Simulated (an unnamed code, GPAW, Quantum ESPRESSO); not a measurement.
# Bands by layer and vacuum level of monolayer Al2O3, part 4 of 9

Aim: the bands that angle-resolved photoemission would see on monolayer Al2O3, and the vacuum level.

unnamed code, Quantum ESPRESSO 7.5 and GPAW 26.7.0; DFT, LDA, plane-wave PAW, default files, scalar-relativistic (the session's first sound run).

So far, gap on the k-mesh (eV): step 2 (the crystal that the slab is cut from) 4.76.

## (5) With PBEsol

This step: DFT, PBEsol, plane-wave PAW, default files, scalar-relativistic (unnamed code).

The run is repeated with PBEsol on the same cell, to see how much the levels hang on the functional.

input.yaml reads:

```yaml
crystal:
  lattice:
    - [2.8843249482, 0.0, 0.0]
    - [-1.4421624741, 2.4978986779, 0.0]
    - [0.0, 0.0, 19.1514369887]
  atoms:
    - { symbol: O, position: [0.3333333333, 0.6666666667, 0.6049695548] }
    - { symbol: Al, position: [0.0, 0.0, 0.571326808] }
    - { symbol: O, position: [0.6666666667, 0.3333333333, 0.5] }
    - { symbol: Al, position: [0.0, 0.0, 0.428673192] }
    - { symbol: O, position: [0.3333333333, 0.6666666667, 0.3950304452] }
kpoints:
  mp_grid: { grid: [12, 12, 1] }
scf:
  occupations: { method: fermi_dirac, width: 0.02 }
  n_extra_bands: 8
hamiltonian:
  xc: pbesol
  pseudopotentials: { kind: paw }
output:
  forces: true
  write_potential: true
  volumetric_format: []
  eigenstates:
    kpoints:
      - [0.33333333, 0.33333333, 0.0]
      - [0.31666667, 0.31666667, 0.0]
      - [0.3, 0.3, 0.0]
      - [0.28333333, 0.28333333, 0.0]
      - [0.26666667, 0.26666667, 0.0]
      - [0.25, 0.25, 0.0]
      # [... 40 more points ...]
      - [0.36666667, 0.26666667, 0.0]
      - [0.35, 0.3, 0.0]
    e_range: [-8.0, 6.0]
    unfold:
      supercell_matrix: [[1, 0, 0], [0, 1, 0], [0, 0, 1]]
      layers:
        axis: 3
        edges: [0.186169, 0.429309, 0.465721, 0.534279, 0.570691, 0.813831]
```

The run is started by

```
> dft run input.yaml --threads 4 --pin off --max-ram 12288MiB --backend cpu --events-out ev --progress --plain --runs-dir out
```

Numbers of over 12 decimals in the logs are rounded to 6 here.

The program printed:

```text
[...]
Crystal: 5 atoms, lattice volume = 137.981 Å³
Basis set: ecut = 420 eV, 2717 PW (Γ), exchange–correlation on 40×40×270 points (8 copies of the dense FFT grid, shifted against one another)
Bands: 20, of which v1, the nominal top of the filled ones, is band 12 counted from 1 (11 counted from 0)
Symmetry: 12 space group operations
[...]
k-points: 19 of 144 (time reversal used)
[...]
SCF iter   1: F=—  HF=-2738.256943 eV  |F-HF|=—  |Δ(HF+E_count)|=         —  Δρ=8.83e-3  dr2=8.94e-2  ethr=1.77e-3  ⟨swp⟩=9.4  Hψ=2778  notcnv=0  defer=3
[...]
SCF iter   7: F=-2738.230352 eV  HF=-2738.230352 eV  |F-HF|=2.88e-9  |Δ(HF+E_count)|=   1.65e-6  Δρ=3.63e-6  dr2=1.32e-8  ethr=4.17e-10  ⟨swp⟩=20.8  Hψ=3760  notcnv=0
SCF 1 converged in 7 iterations: F = -2738.230352 eV  dr2 = 1.32e-8
[...]
SCF converged after 7 iterations
Free energy (F): -2738.230352 eV
[...]
Internal energy: -2738.230352 eV  (E = F + TS)
E sigma→0 (E₀):  -2738.230352 eV
Fermi energy:    -0.844974 eV
[...]
--- Forces (eV/Å), atoms counted from 1 ---
  atom   1  O      0.00000000     0.00000000     0.44248313
  atom   2  Al    -0.00000000    -0.00000000    -0.04730325
  atom   3  O     -0.00000000    -0.00000000     0.00000000
  atom   4  Al    -0.00000000    -0.00000000     0.04730325
  atom   5  O      0.00000000     0.00000000    -0.44248313
  max |Σ_I F_I| component: 6.29e-16 eV/Å
--- Band table (eV; the first three rows and the last of 19) ---
  k-point 0: bands = [... 8 lower, -4.7171, -3.9851, -3.9851, -3.5789, 1.5591, 3.9318, 4.1366, 4.9533, ... 4 higher]
  k-point 1: bands = [... 8 lower, -4.7693, -4.2214, -4.0024, -3.4314, 1.9748, 4.1191, 4.3524, 5.1612, ... 4 higher]
  k-point 2: bands = [... 8 lower, -4.9088, -4.3716, -4.0649, -3.3085, 2.8908, 4.6125, 4.8596, 5.7353, ... 4 higher]
  k-point 18: bands = [... 8 lower, -6.1980, -4.5988, -4.4775, -3.3250, 6.2158, 6.5672, 7.6539, 9.0124, ... 4 higher]
```

Run time: 5.9 s. Hardware: 4 threads of Arm Neoverse V1, shared host; peak memory 0.38 GiB.

This step gave:

| Quantity | Value |
| --- | --- |
| free energy | -2738.2304 eV |
| Fermi energy | -0.8450 eV |
| gap on the k-mesh | 4.868 eV |
| ionisation potential, upper face | 8.249 eV |
| upper vacuum level less the lowest empty level (Kohn–Sham affinity) | 3.382 eV |
| ionisation potential, lower face | 8.249 eV |

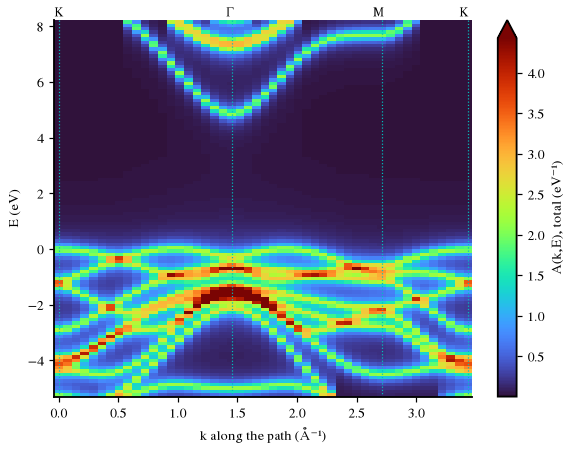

A(k,E), total over k along the path and E. Zero: valence-band maximum.

Peaks of A(k,E) at the labelled points: for each region the eleven nearest the zero at most, each over 6 % of that point's highest, and the highest may be left out; weight and spread sum the levels within three half widths or 0.3 eV, so near peaks share levels. Peaks of the spectral function, the first 40 of 53 rows:

| point | weight on | E (eV) | A (1/eV) | weight near the peak | rms spread of levels (eV) |
| --- | --- | --- | --- | --- | --- |
| K | total | -4.14 | 3.63 | 3 | 0.172 |
| K | total | -2.9 | 2.263 | 1 | 0 |
| K | total | -1.24 | 3.714 | 2 | 0.061 |
| K | total | -0.02 | 2.202 | 1 | 0 |
| K | top | -4.1 | 1.411 | 0.999 | 0.132 |
| K | top | -3.98 | 1.389 | 0.999 | 0.132 |
| K | top | -2.9 | 0.728 | 0.32 | 0 |
| K | top | -1.2 | 1.169 | 0.61 | 0.057 |
| K | top | -0.02 | 0.771 | 0.351 | 0 |
| K | middle | -4.36 | 1.456 | 0.699 | 0.071 |
| K | middle | -2.9 | 0.728 | 0.331 | 0 |
| K | middle | -1.3 | 1.005 | 0.475 | 0.024 |
| K | middle | -0.02 | 0.49 | 0.222 | 0 |
| Γ | total | -5 | 2.146 | 1 | 0 |
| Γ | total | -2.12 | 2.828 | 3 | 0.206 |
| Γ | total | -1.68 | 5.53 | 4 | 0.143 |
| Γ | total | -1.42 | 5.489 | 4 | 0.143 |
| Γ | total | -0.68 | 4.789 | 3 | 0.191 |
| Γ | total | -0.28 | 2.782 | 3 | 0.191 |
| Γ | total | 4.86 | 2.151 | 1 | 0 |
| Γ | total | 7.28 | 3.005 | 2 | 0.102 |
| Γ | total | 7.4 | 3.019 | 2 | 0.102 |
| Γ | top | -5 | 0.335 | 0.154 | 0 |
| Γ | top | -2.12 | 1.065 | 1.057 | 0.21 |
| Γ | top | -1.68 | 1.992 | 1.622 | 0.141 |
| Γ | top | -1.42 | 2.4 | 1.622 | 0.141 |
| Γ | top | -0.68 | 0.798 | 0.601 | 0.203 |
| Γ | top | -0.28 | 0.811 | 0.601 | 0.203 |
| Γ | top | 4.86 | 0.363 | 0.166 | 0 |
| Γ | top | 7.26 | 1.196 | 0.774 | 0.102 |
| Γ | middle | -5 | 0.797 | 0.373 | 0 |
| Γ | middle | -1.7 | 1.167 | 0.585 | 0.146 |
| Γ | middle | -0.68 | 2.917 | 1.577 | 0.147 |
| Γ | middle | 4.86 | 1.036 | 0.486 | 0 |
| Γ | middle | 7.44 | 0.467 | 0.264 | 0.091 |
| M | total | -4.5 | 2.162 | 1 | 0 |
| M | total | -2.78 | 2.443 | 1 | 0 |
| M | total | -2.2 | 3.772 | 2 | 0.066 |
| M | total | -1.08 | 3.022 | 2 | 0.124 |
| M | total | -0.86 | 3.33 | 3 | 0.202 |

From the valence-band maximum. The planar mean, electrostatic potential by z:

| z (Å) | planar mean, electrostatic potential (eV) |
| --- | --- |
| 0 | 8.25 |
| 1 | 8.25 |
| 2 | 8.25 |
| 3 | 8.25 |
| 4 | 8.25 |
| 5 | 8.24 |
| 6 | 8.13 |
| 7 | 3.04 |
| 8 | -8.22 |
| 9 | -2.51 |
| 10 | -3.03 |
| 11 | -6.29 |
| 12 | -0.446 |
| 13 | 8.04 |
| 14 | 8.24 |
| 15 | 8.25 |
| 16 | 8.25 |
| 17 | 8.25 |
| 18 | 8.25 |
| 19 | 8.25 |

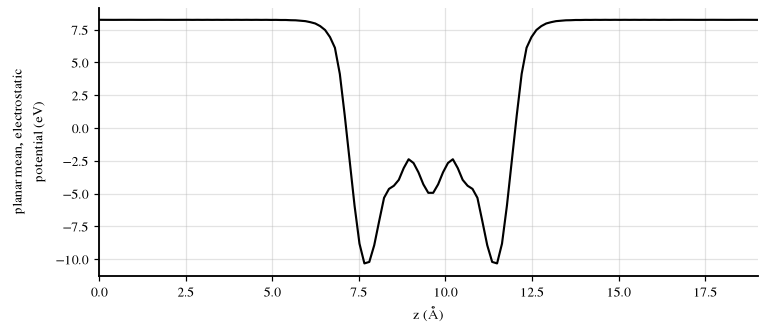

Planar mean, electrostatic potential, plotted against z.

Levels are drawn here with a half width of 0.15 eV, so heights of A(k,E) don't compare between steps with other widths.

Side by side:

| quantity | this run | base run | difference |
| --- | --- | --- | --- |
| ionisation potential, upper face (eV) | 8.2493 | 8.5475 | -0.298 |
| upper vacuum level less the lowest empty level (Kohn–Sham affinity) (eV) | 3.3818 | 3.6664 | -0.285 |
| gap on the k-mesh (eV) | 4.8675 | 4.8811 | -0.0136 |

The two runs differ clearly in the upper vacuum level less the lowest empty level (Kohn–Sham affinity): 3.38 eV against 3.67 eV.

(Part 4 of 9 ends here.)

[Logs are printed without paths, hosts, clocks, repeated set-up lines and the standing remarks that a program may print on its own settings, such as how far it seeks lower states.]

[Hosts, paths, dates, database ids (printed as entryN), source tags and the programs' standing remarks are cut or masked in the printed files.]

[Maps of the electrostatic potential energy from the unnamed code leave out the sawtooth potential of an applied field or a dipole correction, so their vacuum need not be flat; work functions include it.]
